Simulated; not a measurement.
# How the atoms sit in Li₁₆Ta₂N₈O

Li₁₆Ta₂N₈O (space group R3̄, No. 148), a = 5.930 Å and c = 25.243 Å. The picture shows the structure after relaxing cell and atoms with PBEsol.

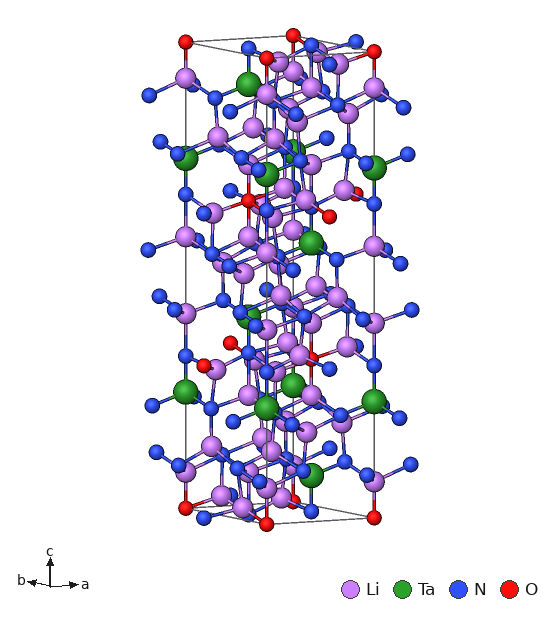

Thin lines mark the conventional cell. Atoms beyond the cell are drawn where they complete the neighbours of those inside.

Of the 48 Li atoms in the cell, 24 have four N neighbours, 2.03–2.32 Å away, at the corners of a distorted tetrahedron. The other 24 have three N and one O neighbours, 1.95–2.20 Å away, at the corners of a distorted tetrahedron. Around each Ta lie four N, at the corners of a tetrahedron, 1.95 Å away. No two TaN₄ tetrahedra have an atom in common. Each N is bound to seven Li and one Ta. Each O is bound to eight Li. The bonds link all atoms into one three-dimensional net.

With 3 formula units in a cell of 768.6 Å³ the density is 3.90 g/cm³. The run says nothing on whether this crystal structure is the stable one.

Measured cost: 3.8 min on 1 thread of Arm Neoverse V2, shared host (cell relaxation, PBEsol, Li16Ta2N8O, 27 atoms, k-mesh 5×5×5, cutoff 420 eV).
